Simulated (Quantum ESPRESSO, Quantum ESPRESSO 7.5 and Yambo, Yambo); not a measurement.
## RbCl (Fm-3m): G0W0 with and without spin-orbit coupling

Is the spin-orbit change of the gap of RbCl (Fm-3m) the same in DFT and in GW?

Program: Quantum ESPRESSO 7.5 and Yambo 5.3.0. Level of theory: PBE and many-body steps on it, plane waves. Results are calculated unless marked as measured.

### Step 1. The starting structure

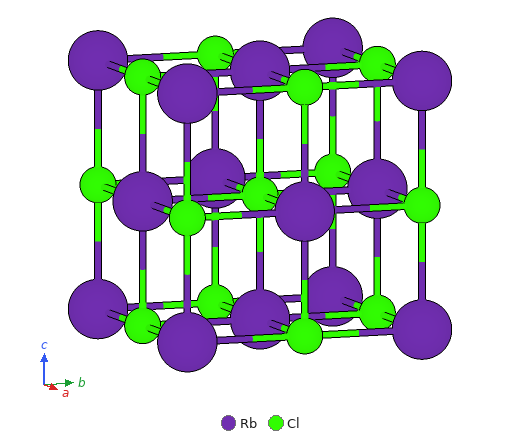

The starting structure, seen slightly off an axis (rubidium purple, chlorine green). This picture shows the conventional cell, with its axes. Some periodic images of atoms are drawn too.

As a file:

```cif
data_structure
_symmetry_space_group_name_H-M 'Fm-3m'
_symmetry_Int_Tables_number 225
_cell_length_a 6.5790
_cell_length_b 6.5790
_cell_length_c 6.5790
_cell_angle_alpha 90.000
_cell_angle_beta 90.000
_cell_angle_gamma 90.000
_cell_volume 284.76
loop_
_atom_site_label
_atom_site_type_symbol
_atom_site_symmetry_multiplicity
_atom_site_Wyckoff_symbol
_atom_site_fract_x
_atom_site_fract_y
_atom_site_fract_z
_atom_site_occupancy
Rb1 Rb 4 a 0.00000 0.00000 0.00000 1
Cl1 Cl 4 b 0.50000 0.00000 0.00000 1
```

The cell and positions come from the Crystallography Open Database and are kept as given unless a step says otherwise.

### Step 2. Empty states on the mesh, 4×4×4 mesh, 194 bands

This step: Quantum ESPRESSO 7.5; DFT, PBE, plane waves, norm-conserving pseudopotentials.

The sums over transitions need many empty states on a uniform mesh; this step solves for them.

pw.in

```
&control
  calculation = 'nscf'
  prefix = 'x'
  outdir = 'o'
  pseudo_dir = 'pseudo'
/
&system
  ibrav = 0
  nat = 2
  ntyp = 2
  ecutwfc = 50.0
  nbnd = 194
  force_symmorphic = .true.
/
&electrons
  conv_thr = 1e-9
  electron_maxstep = 80
  diago_full_acc = .true.
  diago_thr_init = 5e-6
/
ATOMIC_SPECIES
  Rb 85.468 Rb.upf
  Cl 35.45 Cl.upf
CELL_PARAMETERS angstrom
  -0.0000000000 3.2895000000 3.2895000000
  3.2895000000 -0.0000000000 3.2895000000
  3.2895000000 3.2895000000 -0.0000000000
ATOMIC_POSITIONS crystal
  Rb 0.0000000000 0.0000000000 0.0000000000
  Cl 0.5000000000 0.5000000000 0.5000000000
K_POINTS automatic
  4 4 4 0 0 0
```

Command:

```bash
OMP_NUM_THREADS=1 mpirun -n 4 pw.x -nk 4 -in pw.in > pw.out
```

What it wrote:

```text
Program PWSCF v.7.5 starts

     This program is part of the open-source Quantum ESPRESSO suite
     for quantum simulation of materials; please cite
         "P. Giannozzi et al., J. Phys.:Condens. Matter 21 395502 (2009);
         "P. Giannozzi et al., J. Phys.:Condens. Matter 29 465901 (2017);
         "P. Giannozzi et al., J. Chem. Phys. 152 154105 (2020);
     in publications or presentations arising from this work. More details at

     Atomic positions and unit cell read from directory:
     o/x.save/

     Message from routine setup:
[...]
k =-0.3536-0.3536 0.3536 (  2884 PWs)   bands (ev):

[...]
52.4359  52.7391  55.5416  55.5416  56.5941  56.5941  56.8738  56.8738
     [... 13 further rows ...]
   105.3022 105.3022 105.5681 106.3464 106.5887 106.5887 107.2733 107.2734
   108.1899 108.4396

          k = 0.3536 0.0000 0.0000 (  2858 PWs)   bands (ev):

     [... further k-points ...]

     highest occupied, lowest unoccupied level (ev):     1.0594    6.0622

     XML data file, pseudopotentials, collected wavefunctions

=------------------------------------------------------------------------------=
   JOB DONE.
=------------------------------------------------------------------------------=
```

The job ended after 12 s (4 MPI ranks of Arm Neoverse V1, shared host; peak memory 0.43 GiB; 48 s of CPU time).

Numbers from this step:

```
gap                                                           : 5.003 eV
k of the valence top                                          : 0, 0, 0
k of the conduction bottom                                    : 0, 0, 0
least direct gap                                              : 5.003 eV
k points computed                                             : 8
lowest point of the top converged band, above the valence top : 104.8362 eV
```

On this mesh the gap is 5.003 eV.

The density comes from a self-consistent run that is not shown.

### Step 3. Conversion and set-up

This step: Yambo 5.3.0; conversion and set-up on PBE, plane waves, norm-conserving pseudopotentials.

The states are converted to the many-body program's format and the q mesh is built.

Command:

```bash
(cd o/x.save; p2y > p2y.log; mv SAVE ../..); yambo > setup.log
```

What it wrote:

```text
 Yambo, version 5.3.0

 [02] CORE Variables Setup
 =========================

  [02.01] Unit cells
  ==================

  Cell kind             :  FCC
  Atoms in the cell     :  Rb  Cl
  number of Rb atoms    :  1
  number of Cl atoms    :  1

  List of atomic masses
  Mass of Rb    :  85.46800
  Mass of Cl    :  35.45000

  List of atomic coordinates    : [cc]
  Rb1       :  0.000000  0.000000  0.000000  order 1
  Cl1       :  6.216254  6.216254  6.216254  order 2

  Alat factors          :  6.216254  6.216254  6.216254 [a.u.]
  Direct lattice volume :  480.4147 [a.u.]
[...]
==========================================

 IBZ Q-points                                      :   8
 BZ  Q-points                                      :   64

 K/Q-points units:
 rlu = crystal or reduced units; cc = cartesian coordinates; iku = interal k-units

 Q [1]          [rlu]:  0.000000  0.000000  0.000000
 Q [2]          [rlu]: -0.83742E-17 -0.83742E-17  0.25000
 Q [3]          [rlu]:  0.16748E-16  0.16748E-16 -0.50000
[...]
Q [7]          [rlu]:  0.19834E-16 -0.50000     -0.50000
 Q [8]          [rlu]:  0.250000 -0.500000 -0.250000

  [03.01] X indexes
  =================

   [03.01.01] Sigma indexes
   ========================

 [06] Game Over & Game summary
```

### Step 4. Scalar-relativistic

Now the one-shot GW correction: screening in the RPA, then the self-energy of the levels asked for.

This step: G0W0 on PBE, plane waves, norm-conserving pseudopotentials.

gw1.in

```
HF_and_locXC
gw0
dyson
ppa
em1d
rim_cut
RandQpts= 1000000
RandGvec= 1 RL
EXXRLvcs= 50 Ry
VXCRLvcs= 200 Ry
Chimod= "HARTREE"
% BndsRnXp
 1 | 194 |
%
NGsBlkXp= 13 Ry
% LongDrXp
 1 | 1 | 1 |
%
% GbndRnge
 1 | 194 |
%
DysSolver= "n"
ExtendOut
PPAPntXp= 27.21138 eV
% QPkrange
 1 | 1 | 7 | 10 |
%
```

Command:

```bash
OMP_NUM_THREADS=1 mpirun -n 4 yambo -F gw1.in -J gw1 -C gw1 > gw1.log
```

What it wrote:

```text
 Yambo, version 5.3.0

 [02] CORE Variables Setup
 =========================

  [... cell, symmetries and grids as in the set-up ...]

  [02.05] Energies & Occupations
  ==============================

  [X] === General ===
  [X] Electronic Temperature                        :  0.000000  0.000000 [eV K]
  [X] Bosonic    Temperature                        :  0.000000  0.000000 [eV K]
  [X] Finite Temperature mode                       : no
  [X] El. density                                   :  0.22475E+24 [cm-3]
  [X] Fermi Level                                   :  1.059426 [eV]

  [X] === Gaps and Widths ===
  [X] Conduction Band Min                           :  5.002746 [eV]
  [X] Valence Band Max                              :  0.000000 [eV]
  [X] Filled Bands                                  :   8
  [X] Empty Bands                                   :    9  194
  [X] Direct Gap                                    :  5.002746 [eV]
  [X] Direct Gap localized at k                     :  1
  [X] Indirect Gap                                  :  5.002746 [eV]
  [X] Indirect Gap between kpts                     :  1  1
  [X] Last valence band width                       :  0.337909 [eV]
  [X] 1st conduction band width                     :  2.744411 [eV]

 [03] Transferred momenta grid and indexing
 ==========================================

 IBZ Q-points                                      :   8
 BZ  Q-points                                      :   64

 K/Q-points units:
 rlu = crystal or reduced units; cc = cartesian coordinates; iku = interal k-units

 Q [1]          [rlu]:  0.000000  0.000000  0.000000
 Q [2]          [rlu]: -0.83742E-17 -0.83742E-17  0.25000
 Q [3]          [rlu]:  0.16748E-16  0.16748E-16 -0.50000
 Q [4]          [rlu]: -0.99171E-17  0.25000      0.25000
 Q [5]          [rlu]: -0.11035E-16  0.25000      0.50000
 Q [6]          [rlu]:  0.16157E-16  0.25000     -0.25000
 Q [7]          [rlu]:  0.19834E-16 -0.50000     -0.50000
 Q [8]          [rlu]:  0.250000 -0.500000 -0.250000

 [04] Coloumb potential Random Integration (RIM)
 ===============================================

  [04.01] RIM initialization
  ==========================

  * Diagonal components only detected *

  8 x (sBL volume)        :  0.064541 [a.u.]
  sBZ random points       :  1000000
  Points outside the sBZ  :   7968281
  RL volume               :  0.516325 [a.u.]
  Integrated volume       :  0.518381 [a.u.]

  [04.02] RIM integrals
  =====================

  Gamma point sphere radius             :  0.072760 [a.u.]
  Points outside the sphere             :   800476
  [Int_sBZ(q=0) 1/q^2]*(Vol_sBZ)^(-1/3) =:  7.776341
                                 should be <:  7.795600

  Summary of Coulomb integrals for non-metallic bands |Q|[au] RIM/Bare

  Q [1] 0.100000E-4 0.997530 * Q [2] 0.218838 1.068930
  Q [4] 0.252692 1.066842 * Q [6] 0.357360 1.029370
  Q [5] 0.419042 1.022832 * Q [3] 0.437675 1.020347
  Q [7] 0.505384 1.017473 * Q [8] 0.565036 1.014532

 [05] Dipoles
 ============

  [05.01] Setup: observables and procedures
  =========================================

 [06] Dynamic Dielectric Matrix (PPA)
 ====================================

 [WR./gw1//ndb.pp]---------------------------------------------------------------
  Brillouin Zone Q/K grids (IBZ/BZ)                :    8   64    8   64
  RL vectors                                       :   3647 [WF]
  Coulomb cutoff potential                         : none
  Electronic Temperature                           :  0.000000 [K]
  Bosonic    Temperature                           :  0.000000 [K]
  PPA    diel. fun.  energies                      : Perdew, Burke & Ernzerhof(X)+Perdew, Burke & Ernzerhof(C)
  wavefunctions                                    : Perdew, Burke & Ernzerhof(X)+Perdew, Burke & Ernzerhof(C)
  Global Gauge                                     : length
  X matrix size                                    :   387
  X band range                                     :    1  194
  X e/h energy range                               : -1.000000 -1.000000 [eV]
  X Time ordering                                  : R
  X Hxc Kernel                                     : HARTREE
  X Drude frequency                                :  0.000000  0.000000
  X poles                                          :  100.0000 [o/o]
  RL vectors in the sum                            :   3647
  [r,Vnl] included                                 : yes
  Field direction                                  :  0.577350E-5  0.577350E-5  0.577350E-5
  BZ energy Double Grid                            : no
  BZ energy DbGd points                            : 0
  BZ Q point size factor                           : -1.000000
  X Optical Averaged directions                    : none

 [07] Local Exchange-Correlation + Non-Local Fock
 ================================================

 [VXC] Plane waves :  22995
 [EXS] Plane waves :  2891

 QP @ state[ 1 ] K range:  1  1
 QP @ state[ 1 ] b range:   7  10

 [xc] Functional : Perdew, Burke & Ernzerhof(X)+Perdew, Burke & Ernzerhof(C)
 [xc] LIBXC used to calculate xc functional
  PP Number of Atomic Species                      :  2
  NLCC RL compoments                               :  22995
  PP Number of Atomic Species                      :  2
  NLCC RL compoments                               :  22995

 [xc] E_xc :  -6.714859 [Ha]
      E_xc :  -13.42972 [Ry]

  Local XC kind (lXC) : Perdew, Burke & Ernzerhof(X)+Perdew, Burke & Ernzerhof(C)
  Non-Local XC kind (nlXC) : Hartree-Fock

  Corrections @ K [1] :  [eV]
 <7|nlXC|7> = -18.52922  0.10478E-16 <7|lXC|7> = -14.02433 -0.18882E-15
 <8|nlXC|8> = -18.52922 -0.17611E-16 <8|lXC|8> = -14.02433 -0.18882E-15
 <9|nlXC|9> = -3.027009  0.16057E-17 <9|lXC|9> = -6.590254 -0.47204E-16
 <10|nlXC|10> = -3.443919  0.22245E-17 <10|lXC|10> = -7.734219  0.000000

 [08] Dyson equation: Newton solver
 ==================================

  [08.01] G0W0 (W PPA)
  ====================

  [  GW  ] Bands range     :    1  194
  [GW/PPA] G damping       :  0.100000 [eV]

  QP @ state[ 1 ] K range:  1  1
  QP @ state[ 1 ] b range:   7  10

   Sc/G bands                                       :    1  194
   Sc/G damping                                     :  0.100000 ev
   Sc bands terminator                              : no
   Sx RL components                                 :  2891

   QP @ state[ 1 ] K range                          :  1  1
   QP @ state[ 1 ] b range                          :   7  10
   GF energies kind                                 : Perdew, Burke & Ernzerhof(X)+Perdew, Burke & Ernzerhof(C)
   GF WF`s kind                                     : Perdew, Burke & Ernzerhof(X)+Perdew, Burke & Ernzerhof(C)
   Xs energies kind                                 : Perdew, Burke & Ernzerhof(X)+Perdew, Burke & Ernzerhof(C)
   Xs WF`s kind                                     : Perdew, Burke & Ernzerhof(X)+Perdew, Burke & Ernzerhof(C)

 [11] Game Over & Game summary
```

Numbers from this step:

```yaml
g0w0_gap_on_the_points_computed: 7.835 eV
starting_gap_on_the_mesh: 5.003 eV
k_of_the_valence_top: 0, 0, 0
k_of_the_conduction_bottom: 0, 0, 0
least_direct_g0w0_gap_on_the_computed_points: 7.835 eV
z_at_the_valence_top: 0.8087
z_at_the_conduction_bottom: 0.8810
```

The gap on the mesh goes from 5.00 eV to 7.84 eV, a correction of +2.83 eV.

### Step 5. Empty states on the mesh, 4×4×4 mesh, 388 bands

This step: Quantum ESPRESSO 7.5; DFT, PBE with spin-orbit coupling, plane waves, norm-conserving pseudopotentials.

pw.in: that of step 2 with these lines changed.

```diff
@@ -11,4 +11,6 @@
   ecutwfc = 50.0
-  nbnd = 194
+  nbnd = 388
   force_symmorphic = .true.
+  noncolin = .true.
+  lspinorb = .true.
 /
```

Command:

```bash
OMP_NUM_THREADS=1 mpirun -n 4 pw.x -nk 4 -in pw.in > pw.out
```

What it wrote:

```text
[banner, memory and clock lines left out]
Program PWSCF v.7.5 starts

     Atomic positions and unit cell read from directory:
     o/x.save/

     Message from routine setup:
     using ibrav=0 with symmetry is DISCOURAGED, use correct ibrav instead

     G-vector sticks info

     bravais-lattice index     =            0
     lattice parameter (alat)  =       8.7911  a.u.
     unit-cell volume          =     480.4147 (a.u.)^3
     number of atoms/cell      =            2
     number of atomic types    =            2
     number of electrons       =        16.00
[...]
[... 37 further rows ...]
[...]
107.3270 107.3270 107.3673 107.3673

          k =-0.3536-0.3536 0.3536 (  2884 PWs)   bands (ev):

[...]
30.9162  30.9162  30.9581  30.9581  31.8344  31.8344  33.0946  33.0946
     [... 37 further rows ...]
   106.5257 106.5257 106.6495 106.6495 107.2669 107.2669 107.2806 107.2806
   108.1905 108.1905 108.4088 108.4090

          k = 0.3536 0.0000 0.0000 (  2858 PWs)   bands (ev):

     [... further k-points ...]

     highest occupied, lowest unoccupied level (ev):     1.1060    6.0644

     XML data file, pseudopotentials, collected wavefunctions
```

It took 83 s on 4 MPI ranks; peak memory 1.1 GiB.

Numbers from this step:

| Quantity | Value |
| --- | --- |
| gap | 4.958 eV |
| k of the valence top | 0, 0, 0 |
| k of the conduction bottom | 0, 0, 0 |
| least direct gap | 4.958 eV |
| k points computed | 8 |
| lowest point of the top converged band, above the valence top | 104.7952 eV |

On this mesh the gap is 4.958 eV.

The density comes from a self-consistent run that is not shown, made with spin-orbit coupling and fully relativistic files.

[end of part 1 of 2]

[Paths, hosts, dates, memory and timing lines, banners, echoed tables and standing remarks are left out of the program output.]

[Logs are printed without paths, hosts, clocks, repeated set-up lines and the standing remarks that a program may print on its own settings, such as how far it seeks lower states.]

[Runs of the session that timed out or met a known fault of the program may be left out.]

[Hosts, paths, dates, database ids (printed as entryN), source tags and the programs' standing remarks are cut or masked in the printed files.]
